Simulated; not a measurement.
# Light absorbed by a sheet of GaSe

A sheet of GaSe, a = 3.815 Å in the plane. Its cell was built from a single layer of InSe, with all In replaced by Ga. The response was computed with PBEsol, from independent transitions between the bands, on a mesh of 15 × 15 × 1 k-points, with Gaussian lines of 0.17 eV full width. The curve is for a free sheet in a vacuum, with light falling on it at a right angle.

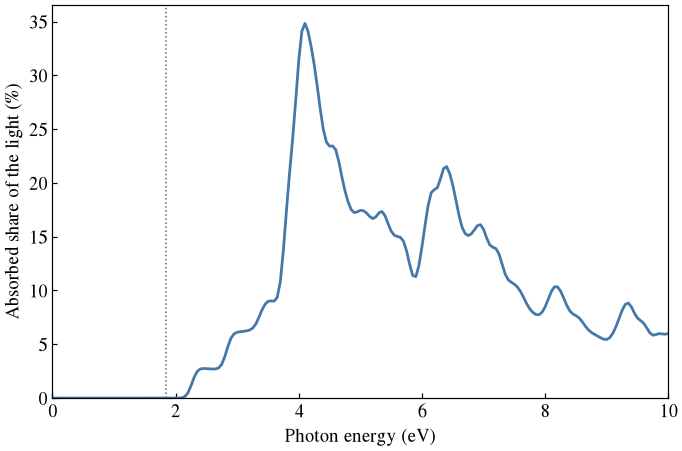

The dotted line marks the smallest vertical gap on the mesh, 1.85 eV. Absorption sets in only near 2.2 eV, since the transitions below are too weak for a field in the plane. In the range drawn absorption is strongest at 4.1 eV, where the sheet takes up 34.8 % of the light. At 3 eV it absorbs 6.1 %.

The attraction between electron and hole, which binds excitons especially strongly in sheets, is left out. Local fields are left out too. PBEsol as a rule gives too small a gap, which the missing attraction, strong in sheets, offsets in part.

Cost of the run (SCF and optical response, PBEsol, GaSe, 4 atoms, k-mesh 8×8×1, cutoff 420 eV, dense mesh 15×15×1): 18 s of wall time on 4 threads of AMD EPYC 9R45 (Zen 5), shared host.
